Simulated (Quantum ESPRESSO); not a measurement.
## Projected density of states of magnetic CeSi3Ir

Aim: the densities of states of CeSi3Ir in the lowest state of several starts.

Main program and level: Quantum ESPRESSO 7.5; PBE; plane waves with SSSP 1.3 efficiency PBE potentials, no spin-orbit coupling.

**1. Starting point**

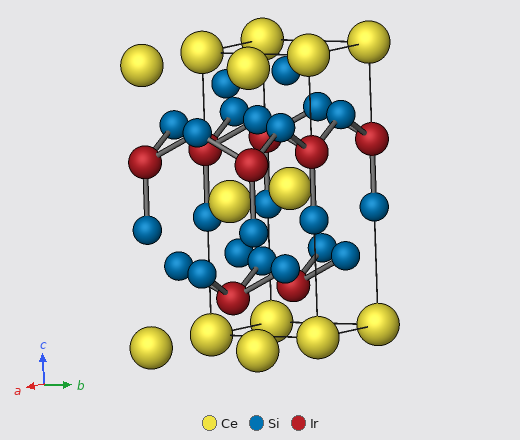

Start, viewed slightly off an axis; cerium yellow, silicon blue, iridium red. 2×1×1 cells are drawn. This picture shows the conventional cell, with its axes. Some periodic images of atoms are drawn too.

The cell comes from Materials Project 2023-11-01, a database of computed structures, and need not be the stable phase.

**2. The magnetic state**

This state came out lowest in a comparison of starts that is told elsewhere.

pw.in reads:

```
&CONTROL
  calculation = 'scf'
  prefix = 'pwscf'
  outdir = './tmp'
  pseudo_dir = './pseudo'
  disk_io = 'low'
  tprnfor = .true.
  tstress = .true.
/
&SYSTEM
  ibrav = 0
  celldm(1) = 8
  nat = 5
  ntyp = 3
  ecutwfc = 50
  ecutrho = 400
  nbnd = 33
  occupations = 'smearing'
  smearing = 'fd'
  degauss = 0.00367493
  nspin = 2
  starting_magnetization(1) = 0.0833
  starting_magnetization(2) = 0
  starting_magnetization(3) = 0
/
&ELECTRONS
  conv_thr = 1d-08
  electron_maxstep = 150
  mixing_beta = 0.3
/
ATOMIC_SPECIES
Ce    140.1160 Ce.paw.z_12.atompaw.wentzcovitch.v1.2.upf
Si     28.0850 Si.pbe-n-rrkjus_psl.1.0.0.UPF
Ir    192.2170 Ir_pbe_v1.2.uspp.F.UPF
CELL_PARAMETERS alat
  -0.5005420009452    0.5005420009452    1.1621653764163
   0.5005420009452   -0.5005420009452    1.1621653764163
   0.5005420009452    0.5005420009452   -1.1621653764163
ATOMIC_POSITIONS crystal
Ce      0.0004069600    0.0004069600    0.0000000000
Si      0.4172190800    0.4172190800    0.0000000000
Si      0.2669443900    0.7669443900    0.5000000000
Si      0.7669443900    0.2669443900    0.5000000000
Ir      0.6574851900    0.6574851900    0.0000000000
K_POINTS automatic
10 10 10 0 0 0
```

Launch:

```console
$ OMP_NUM_THREADS=1 mpirun -n 4 pw.x -nk 4 -in pw.in > pw.out
```

What it wrote:

```text
Program PWSCF v.7.5 starts

     file Ce.paw.z_12.atompaw.wentzcovitch.v1.2.upf: wavefunction(s)  6S 0P 5D 0D 4F 0F renormalized
     Message from routine setup:
     using ibrav=0 with symmetry is DISCOURAGED, use correct ibrav instead

     K-points division:     npool     =       4
     Subspace diagonalization in iterative solution of the eigenvalue problem:

     bravais-lattice index     =            0
     lattice parameter (alat)  =       8.0000  a.u.
     unit-cell volume          =     596.3194 (a.u.)^3
     number of atoms/cell      =            5
     number of atomic types    =            3
     number of electrons       =        39.00
     number of Kohn-Sham states=           33
     kinetic-energy cutoff     =      50.0000  Ry
     charge density cutoff     =     400.0000  Ry
     scf convergence threshold =      1.0E-08
     mixing beta               =       0.3000
     number of iterations used =            8  plain     mixing
     Exchange-correlation= SLA  PW   PBE  PBE
                           (   1   4   3   4   0   0   0)

     celldm(1)=   8.000000  celldm(2)=   0.000000  celldm(3)=   0.000000
     celldm(4)=   0.000000  celldm(5)=   0.000000  celldm(6)=   0.000000

     crystal axes: (cart. coord. in units of alat)
               a(1) = (  -0.500542   0.500542   1.162165 )
               a(2) = (   0.500542  -0.500542   1.162165 )
               a(3) = (   0.500542   0.500542  -1.162165 )

     reciprocal axes: (cart. coord. in units 2 pi/alat)
               b(1) = ( -0.000000  0.998917  0.430231 )
               b(2) = (  0.998917 -0.000000  0.430231 )
               b(3) = (  0.998917  0.998917  0.000000 )

     PseudoPot. # 1 for Ce read from file:
     Ce.paw.z_12.atompaw.wentzcovitch.v1.2.upf
     Pseudo is Projector augmented-wave + core cor, Zval = 12.0

     PseudoPot. # 2 for Si read from file:
     Si.pbe-n-rrkjus_psl.1.0.0.UPF
     Pseudo is Ultrasoft + core correction, Zval =  4.0

     PseudoPot. # 3 for Ir read from file:
     Ir_pbe_v1.2.uspp.F.UPF
     Pseudo is Ultrasoft + core correction, Zval = 15.0

     atomic species   valence    mass     pseudopotential
     Ce               12.00   140.11600     Ce( 1.00)
     Si                4.00    28.08500     Si( 1.00)
     Ir               15.00   192.21700     Ir( 1.00)

     Starting magnetic structure
     atomic species   magnetization
     Ce              0.083
     Si              0.000
     Ir              0.000

      8 Sym. Ops. (no inversion) found

   Cartesian axes

     site n.     atom                  positions (alat units)
         1        Ce     tau(   1) = (   0.0000000   0.0000000   0.0009459  )
         2        Si     tau(   2) = (   0.0000000   0.0000000   0.9697551  )
         3        Si     tau(   3) = (   0.5005420   0.0000000   0.6204671  )
         4        Si     tau(   4) = (   0.0000000   0.5005420   0.6204671  )
         5        Ir     tau(   5) = (  -0.0000000  -0.0000000   1.5282130  )

     number of k points=   102  Fermi-Dirac smearing, width (Ry)=  0.0037

     Number of k-points >= 100: set verbosity='high' to print them.

     Dense  grid:    80499 G-vectors     FFT dimensions: (  72,  72,  72)

     Smooth grid:    28493 G-vectors     FFT dimensions: (  50,  50,  50)

     Generating pointlists ...
     new r_m :   0.3027 (alat units)  2.4216 (a.u.) for type    1
     new r_m :   0.2304 (alat units)  1.8429 (a.u.) for type    2
     new r_m :   0.2304 (alat units)  1.8429 (a.u.) for type    3

     Initial potential from superposition of free atoms

     starting charge      38.4913, renormalised to      39.0000

     negative rho (up, down):  1.820E-01 1.821E-01
     Starting wfcs are   56 randomized atomic wfcs
     Checking if some PAW data can be deallocated...

     Self-consistent Calculation

     iteration #  1     ecut=    50.00 Ry     beta= 0.30
     Davidson diagonalization with overlap
     ethr =  1.00E-02,  avg # of iterations =  2.6

     negative rho (up, down):  1.633E-01 1.634E-01

     total energy              =    -697.21751013 Ry
     estimated scf accuracy    <       3.26951717 Ry

     total magnetization       =     1.05 Bohr mag/cell
     absolute magnetization    =     1.12 Bohr mag/cell

     iteration #  2     ecut=    50.00 Ry     beta= 0.30
     Davidson diagonalization with overlap
     ethr =  8.38E-03,  avg # of iterations =  2.3

     negative rho (up, down):  1.656E-01 1.658E-01

     total energy              =    -698.47669195 Ry
     estimated scf accuracy    <       3.43556493 Ry

     total magnetization       =     0.03 Bohr mag/cell
     absolute magnetization    =     0.11 Bohr mag/cell

     [... further iterations left out ...]

     iteration # 16     ecut=    50.00 Ry     beta= 0.30
     Davidson diagonalization with overlap
     ethr =  5.21E-11,  avg # of iterations =  4.6

     negative rho (up, down):  1.576E-01 1.581E-01

     total energy              =    -698.38571011 Ry
     estimated scf accuracy    <       0.00000002 Ry

     total magnetization       =     0.48 Bohr mag/cell
     absolute magnetization    =     0.54 Bohr mag/cell

     iteration # 17     ecut=    50.00 Ry     beta= 0.30
     Davidson diagonalization with overlap
     ethr =  5.21E-11,  avg # of iterations =  2.6

     negative rho (up, down):  1.576E-01 1.581E-01

     Magnetic moment per site  (integrated on atomic sphere of radius R)
     atom   1 (R=0.303)  charge=  9.3831  magn=  0.4539
     atom   2 (R=0.230)  charge=  1.8437  magn= -0.0017
     atom   3 (R=0.230)  charge=  1.8229  magn= -0.0013
     atom   4 (R=0.230)  charge=  1.8229  magn= -0.0013
     atom   5 (R=0.230)  charge= 11.6045  magn= -0.0129

     End of self-consistent calculation

     Number of k-points >= 100: set verbosity='high' to print the bands.

     the Fermi energy is    13.7848 ev

!    total energy              =    -698.38571014 Ry
     estimated scf accuracy    <          9.8E-09 Ry
     smearing contrib. (-TS)   =      -0.00296726 Ry
     internal energy E=F+TS    =    -698.38274288 Ry

     The total energy is F=E-TS. E is the sum of the following terms:
     one-electron contribution =     -52.95023978 Ry
     hartree contribution      =      51.54657127 Ry
     xc contribution           =     -82.95070364 Ry
     ewald contribution        =    -209.16429662 Ry
     one-center paw contrib.   =    -404.86407411 Ry

     total magnetization       =     0.48 Bohr mag/cell
     absolute magnetization    =     0.54 Bohr mag/cell

     convergence has been achieved in  17 iterations

     negative rho (up, down):  1.576E-01 1.581E-01

     Forces acting on atoms (cartesian axes, Ry/au):

     atom    1 type  1   force =    -0.00000000   -0.00000000   -0.00298871
     atom    2 type  2   force =    -0.00000000    0.00000000   -0.00288999
     atom    3 type  2   force =    -0.00000000    0.00000000    0.00316493
     atom    4 type  2   force =    -0.00000000    0.00000000    0.00316493
     atom    5 type  3   force =     0.00000000    0.00000000   -0.00045115

     Total force =     0.006125     Total SCF correction =     0.000071

     Computing stress (Cartesian axis) and pressure

     negative rho (up, down):  1.576E-01 1.581E-01
          total   stress  (Ry/bohr**3)                   (kbar)     P=       -0.87
   0.00000671  -0.00000000  -0.00000000            0.99       -0.00       -0.00
  -0.00000000   0.00000671  -0.00000000           -0.00        0.99       -0.00
  -0.00000000   0.00000000  -0.00003123           -0.00        0.00       -4.59

=------------------------------------------------------------------------------=
   JOB DONE.
=------------------------------------------------------------------------------=
```

It took 1.9 min on 4 MPI ranks of AMD EPYC 9R45, shared host; peak memory 1.6 GiB; 7.7 min of CPU time.

Spin moment in the atom's sphere by atom:

```csv
atom,spin moment in the atom's sphere (μB)
Ce1,0.454
Si2,-0.002
Si3,-0.001
Si4,-0.001
Ir5,-0.013
```

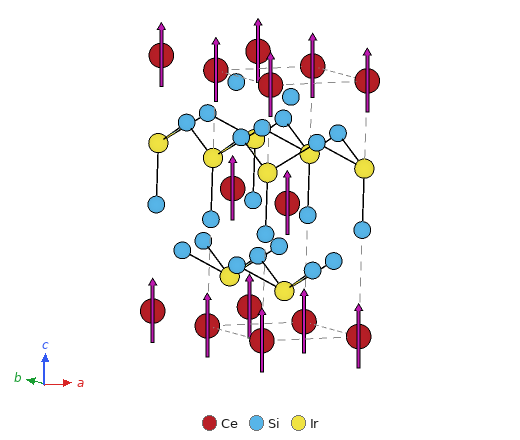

Spin moment in the atom's sphere as arrows, the longest 0.454 μB. Up and down stand for the sign. Arrows give size and sign along the axis of quantisation, drawn up and down the page. 1×2×1 conventional cells are drawn. Some periodic images of atoms are drawn too.

Read from the output:

```
smearing term TS : 0.04037 eV
pressure         : -0.0873 GPa
net moment       : 0.485 μB
integrated |m|   : 0.539 μB
final state      : ferromagnetic
```

(Part 1 of 2 ends here.)

[Logs and program files are shortened in this print: banners, set-up blocks, solver, clock and traceback lines can be left out without a mark of their own.]

[Logs are printed without paths, hosts, clocks, repeated set-up lines and the standing remarks that a program may print on its own settings, such as how far it seeks lower states.]

[Hosts, paths, dates, database ids (printed as entryN), source tags and the programs' standing remarks are cut or masked in the printed files.]

[Where a cell is said to come from a database of computed structures, the database is the Materials Project.]
